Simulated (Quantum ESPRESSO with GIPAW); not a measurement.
# Chemical-shift anisotropy of ¹³C in LiCNS

LiCNS, orthorhombic, space group Pnma (No. 62). The magnetic shielding tensors come from a GIPAW calculation (PBEsol, Quantum ESPRESSO), after the atoms had been relaxed in the given cell. Shifts (zero: tetramethylsilane) follow from the shieldings by a line fitted to 6 measured values of other solids, which scatter about it by 0.8 ppm. The plot shows what the C site would give in a powder that doesn't spin, from the shielding tensor alone; couplings to other nuclei are left out, and 6.6 ppm of broadening is added.

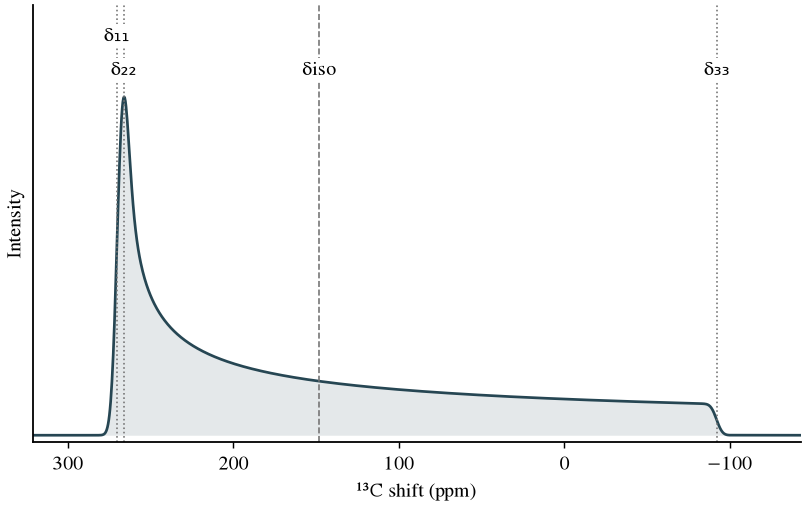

## Questions

1. At which shifts do the tensor's principal values lie?
2. Where would the line stand under fast magic-angle spinning?
3. How large is the span?

## Answers

1. 270.5, 266.3 and −92.1 ppm: the two ends and the peak between them.
2. At their mean, 148.2 ppm.
3. 362.6 ppm.

Each C atom has one N and one S at 1.19 to 1.62 Å. The most shielded direction (δ₃₃) points along the short bond to N. Whether LiCNS takes this structure at room conditions isn't tested here.

Wall times in the study that this comes from, which may hold more runs than are used here (PBEsol, LiCSN, 16 atoms, k-mesh 2×5×4, cutoff 55 Ry), all on 4 MPI ranks of Arm Neoverse N1, shared host:

| program | run | wall time |
| --- | --- | --- |
| Quantum ESPRESSO's pw.x | SCF | 2.2 min |
| Quantum ESPRESSO's gipaw.x | NMR shieldings | 16 min |

Each time is that of one step. Some steps read the files of earlier runs, which need not all be listed here.

[This study's Quantum ESPRESSO runs used a patched development version (8.0dev).]
